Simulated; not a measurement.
## Run report: K₃Cd, single-point calculation

- system: K₃Cd (Fm-3m, 4 atoms in the cell)
- method: DFT PBEsol, scalar-relativistic, plane waves, PAW, no spin polarisation

The structure derives from a Materials Project entry. Figures and captions count atoms from 1; the log counts them from 0 in places.

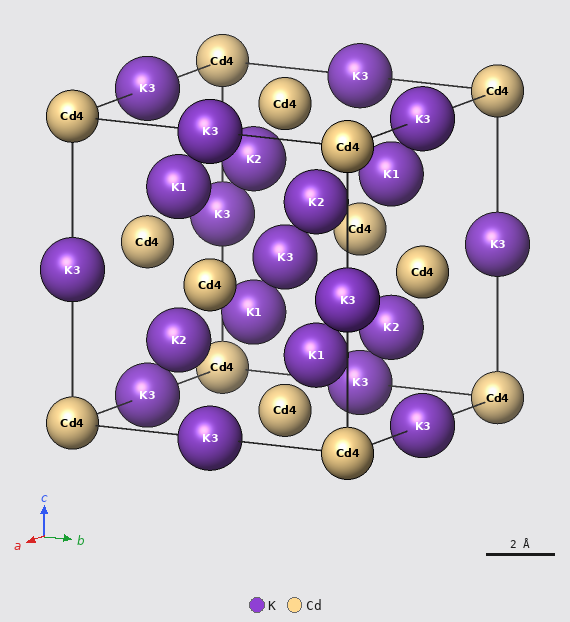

Fig. 1: The structure as given in the input (spheres-only view of the cell 4 times as large as that of the calculation, set on its symmetry axes, seen at an oblique angle; atoms are numbered from 1 in the order of the input).

The input:
```yaml
crystal:
  lattice:
    - [0.0, 4.61033813, 4.61033813]
    - [4.61033813, 0.0, 4.61033813]
    - [4.61033813, 4.61033813, 0.0]
  atoms:
    - { symbol: K, position: [0.25, 0.25, 0.25] }
    - { symbol: K, position: [0.75, 0.75, 0.75] }
    - { symbol: K, position: [0.5, 0.5, 0.5] }
    - { symbol: Cd, position: [0.0, 0.0, 0.0] }
basis:
  ecutwfc: 420
  fft_grid_basis: typed
kpoints:
  mp_grid: { grid: [6, 6, 6] }
hamiltonian:
  xc: pbesol
  pseudopotentials: { kind: paw }
scf:
  occupations: { method: gaussian, width: 0.05 }
output:
  forces: true
  stress: true
  eigenvalues: true
  bader: true
  write_density: true
  volumetric_format: npy
```

Run as:
```bash
dft run input.yaml --threads 1 --pin off --max-ram 2560MiB --backend cpu --events-out ev --progress --plain --runs-dir out
```

What the program printed:
```
Engine: dft, aarch64-unknown-linux-gnu
Pseudopotentials: kind: paw
Pseudopotential: K, paw, valence charge 9, recommended cutoff 420 eV (normal), K.paw
Pseudopotential: Cd, paw, valence charge 20, recommended cutoff 420 eV (normal), Cd.paw
Functional definition: PBEsol
  exchange = pbesol_x
  correlation = pbesol_c
Crystal: 4 atoms, lattice volume = 195.987 Å³
Basis set: ecut = 420 eV, 3839 PW (Γ), exchange–correlation on 90×90×90 points (8 copies of the dense FFT grid, shifted against one another)
Bands: 29, of which v1, the nominal top of the filled ones, is band 24 counted from 1 (23 counted from 0)
Symmetry: 48 space group operations
Space group: Fm-3m (ITA 225), of the structure as read, at distance tolerance 5.8e-5 Å
k-points: 16 of 216
Non-local potential: K, projectors of the file, l = 0: 3, l = 1: 2, l = 2: 2
Non-local potential: Cd, projectors of the file, l = 0: 3, l = 1: 2, l = 2: 2, l = 3: 1
PAW form: soft (Blöchl's): semilocal exchange-correlation on the pseudo side does not see the compensation charge
PAW frozen core: K, regenerated for the run's functional, and the local potential with it (the file was generated under x = pbe(κ = 0.804, μ = 0.2195149727645171), c = pbe(β = 0.06672455060314922))
PAW frozen core: Cd, regenerated for the run's functional, and the local potential with it (the file was generated under x = pbe(κ = 0.804, μ = 0.2195149727645171), c = pbe(β = 0.06672455060314922))
PAW one-centre angular grid: K, 110 points (default); XC on 64 Gauss nodes
PAW one-centre angular grid: Cd, 590 points (default); XC on 64 Gauss nodes
Initial density: superposition of atomic densities (neutral atoms: chi_scale 0, normalization atom), corrected by the library's trained network
Initial wavefunctions: pseudopotential atomic-orbital guess
Functional: x = pbesol(κ = 0.804, μ = 0.12345679012345678), c = pbesol(β = 0.046)
SCF iter   1: F=—  HF=-12731.841956 eV  |F-HF|=—  |Δ(HF+E_count)|=         —  Δρ=2.13e-3  dr2=6.95e-3  ethr=1.77e-3  ⟨swp⟩=6.5  Hψ=1988  notcnv=0
preconditioner: auto → Resta (q_TF=auto, 2.150 Å⁻¹)  ε∞=2.7  [insulator: Δε(μ)=0.112 eV  Ē_g=7.969 eV  σ=0.050 eV  W_gap=0.88  n_scr=26 (ndim 8)  ℏωp=10.3 eV  f_vac=0.000  D(μ)=1.52/eV (n_scr^D=8)  ε∞_Penn≈2.7]
SCF iter   2: F=—  HF=-12731.841283 eV  |F-HF|=—  |Δ(HF+E_count)|=   6.72e-4  Δρ=8.59e-4  dr2=1.60e-3  ethr=1.48e-5  ⟨swp⟩=2.9  Hψ=915  notcnv=0
SCF iter   3: F=—  HF=-12731.840976 eV  |F-HF|=—  |Δ(HF+E_count)|=   3.07e-4  Δρ=3.64e-4  dr2=3.17e-4  ethr=3.41e-6  ⟨swp⟩=2.0  Hψ=683  notcnv=0
SCF iter   4: F=—  HF=-12731.840933 eV  |F-HF|=—  |Δ(HF+E_count)|=   4.29e-5  Δρ=6.42e-5  dr2=1.39e-5  ethr=6.75e-7  ⟨swp⟩=2.1  Hψ=562  notcnv=0
SCF iter   5: F=—  HF=-12731.841044 eV  |F-HF|=—  |Δ(HF+E_count)|=   1.10e-4  Δρ=1.83e-5  dr2=5.46e-7  ethr=2.96e-8  ⟨swp⟩=2.6  Hψ=704  notcnv=0
SCF iter   6: F=-12731.841044 eV  HF=-12731.841044 eV  |F-HF|=3.01e-9  |Δ(HF+E_count)|=   1.58e-7  Δρ=2.28e-6  dr2=1.17e-8  ethr=2.13e-10  ⟨swp⟩=8.8  Hψ=1949  notcnv=0
SCF 1 converged in 6 iterations: F = -12731.841044 eV  dr2 = 1.17e-8
  greatest PAW one-centre occupation: 1.000 electrons in one spin orbital (limit 2), on the Cd atom at site 3 (counted from 0), in its partial waves of l = 0
```

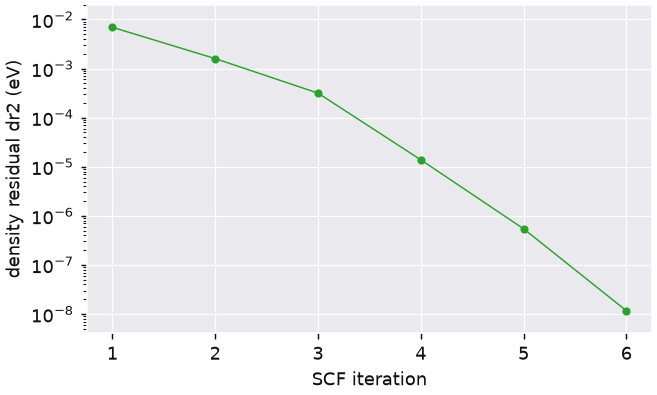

Fig. 2: Convergence of the self-consistent field: density residual dr2 against the SCF iteration. The residual falls at every step.

```
SCF converged after 6 iterations
Free energy (F): -12731.841044 eV
Harris-Foulkes:  -12731.841044 eV  (|F-HF|=3.01e-9)
Internal energy: -12731.839131 eV  (E = F + TS)
E sigma→0 (E₀):  -12731.840088 eV
Entropy (-TS):   -0.001913 eV (-0.478 meV/atom)
Fermi energy:    3.898196 eV
--- Per-component energies (eV) ---
  E_band       = -966.014996
  E_kinetic    = 1261.774301
  E_local      = -6631.025232  (includes V_loc(G=0)·N_el)
  E_nonlocal   = 76.806478
  E_hartree    = 2830.167835
  E_xc         = -571.524295
  E_vxc        = -706.221731  (∫ρ·V_xc dr)
  E_paw        = -6298.850167  (= ΣΔE_a)
  E_vpaw       = -627.680640  (= ΣTr[D̂ρ^β])
  E_aug_tail   = 0.000003  (compensation charges beyond the density's cutoff)
  E_ewald      = -3399.853669
  E_core_change = 0.665615  (= ΣΔE_core)
  E_smearing   = -0.001913  (= −TS)
  E_closure    = 0.000000  (closes the sum)
  Σ components = -12731.841044   (vs F -12731.841044, Δ=0.00e0)
--- Forces (eV/Å), atoms counted from 1 ---
  atom   1  K      0.00000000    -0.00000000     0.00000000
  atom   2  K      0.00000000     0.00000000     0.00000000
  atom   3  K      0.00000000    -0.00000000    -0.00000000
  atom   4  Cd    -0.00000000     0.00000000    -0.00000000
  max |Σ_I F_I| component: 1.10e-17 eV/Å
--- Stress (GPa, compression-positive) ---
       -0.114247       0.000000       0.000000
       -0.000000      -0.114247       0.000000
        0.000000      -0.000000      -0.114247
  P = ⅓ Tr σ = -0.1142 GPa (-1.142 kbar)
--- Band table (eV; the first three rows and the last of 16) ---
  k-point 0: bands = ["-98.7372", "-59.8181", "-59.8181", "-59.8181", "-28.1476", "-27.7717", "-27.7670", "-11.7162", "-11.7162", "-11.7162", "-11.3522", "-11.3522", "-11.3522", "-11.3044", "-11.3044", "-11.3044", "-4.6721", "-4.6721", "-4.6721", "-4.6659", "-4.6659", "-0.0664", "4.7152", "4.7305", "4.7305", "4.7305", "5.9918", "5.9918", "6.2741"]
  k-point 1: bands = ["-98.7372", "-59.8181", "-59.8181", "-59.8181", "-28.1474", "-27.7715", "-27.7674", "-11.7176", "-11.7176", "-11.7168", "-11.3486", "-11.3486", "-11.3456", "-11.3117", "-11.3067", "-11.3067", "-4.6727", "-4.6720", "-4.6720", "-4.6657", "-4.6657", "0.0551", "3.7281", "4.6747", "4.6747", "5.5077", "6.0063", "6.0063", "6.3879"]
  k-point 2: bands = ["-98.7372", "-59.8181", "-59.8181", "-59.8181", "-28.1472", "-27.7707", "-27.7683", "-11.7203", "-11.7203", "-11.7174", "-11.3400", "-11.3400", "-11.3337", "-11.3255", "-11.3129", "-11.3129", "-4.6738", "-4.6718", "-4.6718", "-4.6652", "-4.6652", "0.3530", "2.9103", "4.5772", "4.5772", "5.4403", "6.0155", "6.0155", "6.6197"]
  k-point 15: bands = ["-98.7372", "-59.8181", "-59.8181", "-59.8181", "-28.1469", "-27.7701", "-27.7692", "-11.7288", "-11.7233", "-11.7132", "-11.3614", "-11.3371", "-11.3288", "-11.3167", "-11.3092", "-11.3069", "-4.6749", "-4.6724", "-4.6712", "-4.6661", "-4.6643", "0.7072", "3.0838", "3.6706", "3.6903", "5.1828", "5.7997", "6.6780", "6.7552"]
--- Bader charges: 4 sites ---
  site symbol  charge [e]  shift [e]
     0      K      0.4977     0.0000
     1      K      0.4977     0.0000
     2      K      0.4087     0.0000
     3     Cd     -1.4041     0.0000
  estimated error of the sums over rays = 3.6e-4 e
```

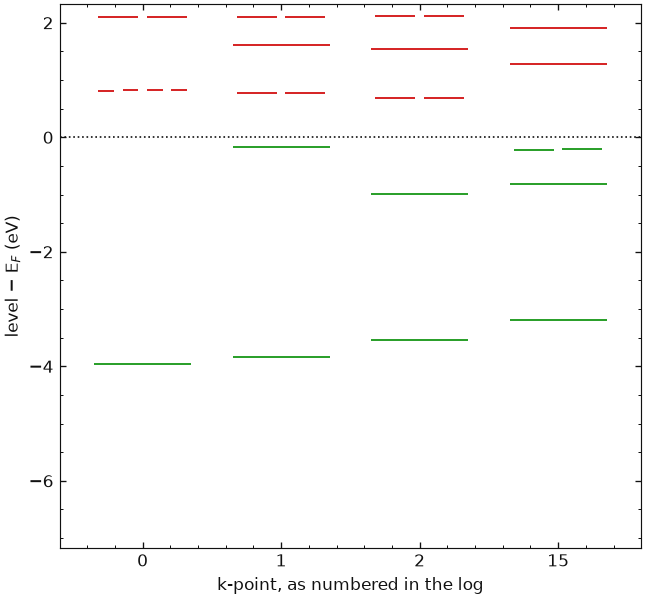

Fig. 3: Kohn–Sham levels near the Fermi level (dotted) at the few k-points that the log prints; levels within 0.02 eV of each other stand side by side. The system is metallic on the full mesh.

Summary:

```csv
quantity,value
outcome,converged
space group (tolerance 0.01 Å),Fm-3m (225)
electrons treated,47
free energy,−12731.8410 eV
Fermi energy,3.898 eV
gap on the k-point mesh,none (metallic)
pressure,−0.11 GPa
largest force (length of the vector),under 0.001 eV/Å
hardware,"1 thread of Arm Neoverse V2, 112 GiB of memory available, shared host"
wall time,15 s
peak memory,0.41 GiB
```
